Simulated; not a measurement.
# C₂H₉NSi₂: trial inputs and their diagnosis

Aim: try 3 inputs for C₂H₉NSi₂ as typed, read how each ends, and find what has to change.

Program: an electronic-structure code, Gaussian basis. Level of theory: the settings change from run to run. These are calculated values, not measurements.

**1. The molecule**

The geometry comes from an earlier relaxation with PBE0-D4 in a triple-zeta def2 set; it is a stationary point, not always the lowest conformer.

SMILES `N[Si]1([SiH3])CC1`, 14 atoms, charge 0, spin multiplicity 1.

Atoms are counted from 1 here; the program's logs count them from 0.

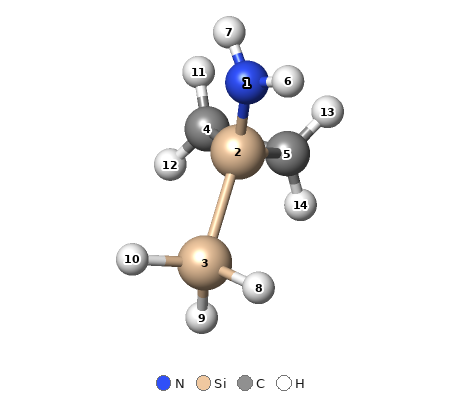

The geometry (nitrogen blue, silicon light orange, carbon grey, hydrogen white); atoms are numbered from 1 in the order of the file.

As a file:

```xyz
14

N    -1.19659    1.63077    0.37310
Si   -0.18035    0.28510    0.06628
Si    1.37108   -0.17866    1.72432
C    -0.88021   -1.10979   -0.91832
C     0.21148   -0.29416   -1.65172
H    -0.84262    2.57273    0.36831
H    -2.17537    1.59699    0.14298
H     2.27327    0.98371    1.95669
H     2.20010   -1.33465    1.28555
H     0.71786   -0.51643    3.01791
H    -1.88707   -1.01534   -1.31559
H    -0.63421   -2.13649   -0.66822
H    -0.13204    0.30061   -2.49298
H     1.14189   -0.81359   -1.85933
```

**2. Input 1**

File in.yaml:

```yaml
crystal:
  periodic: [false, false, false]
  atoms:
    - {symbol: N, position_ang: [-1.196588, 1.630771, 0.373100]}
    - {symbol: Si, position_ang: [-0.180349, 0.285102, 0.066281]}
    - {symbol: Si, position_ang: [1.371076, -0.178664, 1.724318]}
    - {symbol: C, position_ang: [-0.880211, -1.109794, -0.918317]}
    - {symbol: C, position_ang: [0.211480, -0.294163, -1.651715]}
    - {symbol: H, position_ang: [-0.842620, 2.572734, 0.368311]}
    - {symbol: H, position_ang: [-2.175371, 1.596987, 0.142982]}
    - {symbol: H, position_ang: [2.273266, 0.983709, 1.956685]}
    - {symbol: H, position_ang: [2.200103, -1.334646, 1.285552]}
    - {symbol: H, position_ang: [0.717855, -0.516429, 3.017913]}
    - {symbol: H, position_ang: [-1.887069, -1.015344, -1.315588]}
    - {symbol: H, position_ang: [-0.634213, -2.136487, -0.668219]}
    - {symbol: H, position_ang: [-0.132041, 0.300611, -2.492978]}
    - {symbol: H, position_ang: [1.141885, -0.813586, -1.859326]}
basis:
  gaussian: {orbitals: "6-31G*", point_charges: [{charge: 0.50, position_ang: [5.097, 0.997, -0.545]}]}
total_charge: 3
magnetization: {spin_polarized: true, initial_magnetization: 1}
hamiltonian: {xc: {name: BLYP}}
scf: {lower_state_search: light}
```

On the command line:

```console
$ dft run in.yaml --threads 4 --pin off --events-out ev --progress --plain --max-ram 10444MiB
```

The program printed:

```text
Functional definition: BLYP
  name "BLYP"
  cite "Becke, Phys. Rev. A 38, 3098 (1988) doi:10.1103/PhysRevA.38.3098"
  cite "Lee, Yang & Parr, Phys. Rev. B 37, 785 (1988) doi:10.1103/PhysRevB.37.785"
  parameter beta = 0.0042
  parameter a = 0.04918
  parameter b = 0.132
  parameter c = 0.2533
  parameter d = 0.349
  exchange = b88_x(beta = beta)
  correlation = lyp_c(a = a, b = b, c = c, d = d)
1322 factors; their error is unknown
mean field evaluation 1: about -19333.8497 eV, gradient 1.1e2 eV
mean field evaluation 2: about -17972.1643 eV, gradient 3.7e2 eV
mean field evaluation 4: about -19404.1480 eV, gradient 3.6e1 eV
mean field evaluation 8: about -19414.7645 eV, gradient 1.2e1 eV
mean field evaluation 16: about -19416.2729 eV, gradient 4.4e-1 eV
mean field evaluation 32: about -19416.1638 eV, gradient 2.5e-3 eV
mean field evaluation 64: about -19411.1600 eV, gradient 1.7e1 eV
mean field evaluation 96: about -19415.2922 eV, gradient 3.2e0 eV
mean field evaluation 128: about -19415.9145 eV, gradient 1.1e0 eV
mean field -19416.16382807 eV, -713.5308599332 hartree, gradient 8.6e-6 eV, S^2 1.058557; 10 other end points of the search recorded, 0 dependent functions left out
reference -19416.16417921 eV, -713.5308728371 hartree; 27, 26 occupied and 74, 75 virtual orbitals, 1322 factors
Total energy: -19416.16417921 eV, -713.5308728371 hartree
```

Wall time 11 s (4 threads of Arm Neoverse V1, shared host); peak memory 0.29 GiB.

What is wrong: The run converged, but a converged run isn't a right one. The charge is far from anything that the molecule holds. The typed spin has to follow the charge. It asks for charge +3; the species has 0. Its energy belongs to another ion. Fix: type the charge that the molecule really has, and remove the point charge.

**3. Input 2**

File in.yaml:

```yaml
crystal:
  periodic: [false, false, false]
  atoms:
    - {symbol: N, position_ang: [-1.196588, 1.630771, 0.373100]}
    - {symbol: Si, position_ang: [-0.180349, 0.285102, 0.066281]}
    - {symbol: Si, position_ang: [1.371076, -0.178664, 1.724318]}
    - {symbol: C, position_ang: [-0.880211, -1.109794, -0.918317]}
    - {symbol: C, position_ang: [0.211480, -0.294163, -1.651715]}
    - {symbol: H, position_ang: [-0.842620, 2.572734, 0.368311]}
    - {symbol: H, position_ang: [-2.175371, 1.596987, 0.142982]}
    - {symbol: H, position_ang: [2.273266, 0.983709, 1.956685]}
    - {symbol: H, position_ang: [2.200103, -1.334646, 1.285552]}
    - {symbol: H, position_ang: [0.717855, -0.516429, 3.017913]}
    - {symbol: H, position_ang: [-1.887069, -1.015344, -1.315588]}
    - {symbol: H, position_ang: [-0.634213, -2.136487, -0.668219]}
    - {symbol: H, position_ang: [-0.132041, 0.300611, -2.492978]}
    - {symbol: H, position_ang: [1.141885, -0.813586, -1.859326]}
basis:
  gaussian: {orbitals: pcseg-2}
total_charge: 4
hamiltonian: {xc: {name: PBEsol}}
output: {forces: true}
```

Same command.

The program printed:

```text
Functional definition: PBEsol
  name "PBEsol"
  cite "Perdew et al., Phys. Rev. Lett. 100, 136406 (2008) doi:10.1103/PhysRevLett.100.136406"
  cite "Perdew, Burke & Ernzerhof, Phys. Rev. Lett. 77, 3865 (1996) doi:10.1103/PhysRevLett.77.3865"
  parent pbesol
  exchange = pbesol_x
  correlation = pbesol_c
1456 factors; their error is unknown
mean field evaluation 1: about -19221.8760 eV, gradient 1.9e2 eV
mean field evaluation 2: about -17220.4269 eV, gradient 6.3e2 eV
mean field evaluation 4: about -19320.7502 eV, gradient 6.9e1 eV
mean field evaluation 8: about -19333.8184 eV, gradient 4.3e1 eV
mean field evaluation 16: about -19340.9276 eV, gradient 1.1e1 eV
mean field evaluation 32: about -19327.9786 eV, gradient 4.0e1 eV
mean field evaluation 64: about -19341.2497 eV, gradient 2.2e-2 eV
mean field -19341.66864083 eV, -710.7932122965 hartree, gradient 2.0e-5 eV, S^2 0.000000; 4 other end points of the search recorded, 0 dependent functions left out
the calculation of the forces begins
reference -19341.66868598 eV, -710.7932139558 hartree; 26, 26 occupied and 258, 258 virtual orbitals, 1456 factors
Total energy: -19341.66868598 eV, -710.7932139558 hartree
Atom 0 at    -1.196588     1.630771     0.373100 Å, force     1.841189    -1.793524    -1.404177 eV/Å
Atom 1 at    -0.180349     0.285102     0.066281 Å, force    -0.534557     3.273611     2.710850 eV/Å
Atom 2 at     1.371076    -0.178664     1.724318 Å, force     1.619484    -0.778695     1.158010 eV/Å
Atom 3 at    -0.880211    -1.109794    -0.918317 Å, force     1.105648    -1.103634    -3.750999 eV/Å
Atom 4 at     0.211480    -0.294163    -1.651715 Å, force    -1.817099    -3.376982    -2.174019 eV/Å
Atom 5 at    -0.842620     2.572734     0.368311 Å, force     0.561094     2.329391     0.633906 eV/Å
Atom 6 at    -2.175371     1.596987     0.142982 Å, force    -2.569813     0.130390     0.407546 eV/Å
Atom 7 at     2.273266     0.983709     1.956685 Å, force     0.232160     2.287239     0.474981 eV/Å
Atom 8 at     2.200103    -1.334646     1.285552 Å, force    -0.047997    -1.729198    -0.969284 eV/Å
Atom 9 at     0.717855    -0.516429     3.017913 Å, force    -0.500648    -0.270904     1.853085 eV/Å
Atom 10 at    -1.887069    -1.015344    -1.315588 Å, force    -1.679496     0.902222     0.143875 eV/Å
Atom 11 at    -0.634213    -2.136487    -0.668219 Å, force     0.766026    -1.193938     0.970704 eV/Å
Atom 12 at    -0.132041     0.300611    -2.492978 Å, force    -0.690785     1.602381    -0.670293 eV/Å
Atom 13 at     1.141885    -0.813586    -1.859326 Å, force     1.714794    -0.278358     0.615816 eV/Å
Dipole moment:     0.042963     0.070833    -0.018086 e Å
```

Run time: 14 s. Hardware: 4 threads of Arm Neoverse V1, shared host; peak memory 0.86 GiB.

**Diagnosis.** It ended without an error, which proves nothing about the input. The charge is far from anything that the molecule holds. It asks for charge +4; the species has 0. Its energy belongs to another ion. To mend it, type the charge that the molecule really has.

**4. Input 3**

File in.yaml:

```yaml
crystal:
  periodic: [true, true, true]
  atoms:
    - {symbol: N, position_ang: [-1.196588, 1.630771, 0.373100]}
    - {symbol: Si, position_ang: [-0.180349, 0.285102, 0.066281]}
    - {symbol: Si, position_ang: [1.371076, -0.178664, 1.724318]}
    - {symbol: C, position_ang: [-0.880211, -1.109794, -0.918317]}
    - {symbol: C, position_ang: [0.211480, -0.294163, -1.651715]}
    - {symbol: H, position_ang: [-0.842620, 2.572734, 0.368311]}
    - {symbol: H, position_ang: [-2.175371, 1.596987, 0.142982]}
    - {symbol: H, position_ang: [2.273266, 0.983709, 1.956685]}
    - {symbol: H, position_ang: [2.200103, -1.334646, 1.285552]}
    - {symbol: H, position_ang: [0.717855, -0.516429, 3.017913]}
    - {symbol: H, position_ang: [-1.887069, -1.015344, -1.315588]}
    - {symbol: H, position_ang: [-0.634213, -2.136487, -0.668219]}
    - {symbol: H, position_ang: [-0.132041, 0.300611, -2.492978]}
    - {symbol: H, position_ang: [1.141885, -0.813586, -1.859326]}
basis:
  gaussian: {orbitals: def2-TZVPP}
magnetization: {spin_polarized: true, initial_magnetization: 2}
hamiltonian: {xc: {name: wB97X-V}}
output: {forces: true}
```

Launched as before.

The program printed:

```text
Error: YAML parse error: error: line 2 column 3: crystal: missing field `lattice` (a structure is typed as `lattice` and `atoms`, a molecule's as `atoms` in Å alone, or read from a run's directory, `checkpoint`)
 --> <input>:2:3
  |
1 | crystal:
2 |   periodic: [true, true, true]
  |   ^ crystal: missing field `lattice` (a structure is typed as `lattice` and `atoms`, a molecule's as `atoms` in Å alone, or read from a run's directory, `checkpoint`)
3 |   atoms:
4 |     - {symbol: N, position_ang: [-1.196588, 1.630771, 0.373100]}
  |
```

Run time: 0.05 s. Hardware: 4 threads of Arm Neoverse V1, shared host.

**Diagnosis.** Refused before any calculation. The molecule is marked periodic without a cell. It also asks for charge 0 and multiplicity 3, another species or state than the molecule above. Fix: set periodic to false, or give a lattice, and set charge and spin to those of the species named.

**5. How the tries ended**

```tsv
input	level	ended	cause	time
1	BLYP/6-31G*	converged	the charge is far from anything that the molecule holds	11 s
2	PBEsol/pcseg-2	converged	the charge is far from anything that the molecule holds	14 s
3	wB97X-V/def2-TZVPP	refused	the molecule is marked periodic without a cell	0.05 s
```

In words: 2 converged, 1 refused. A refusal costs next to no computing time. The dangerous case is the input that converges on a wrong geometry, charge, spin, basis or grid: often only a look at the input shows it.
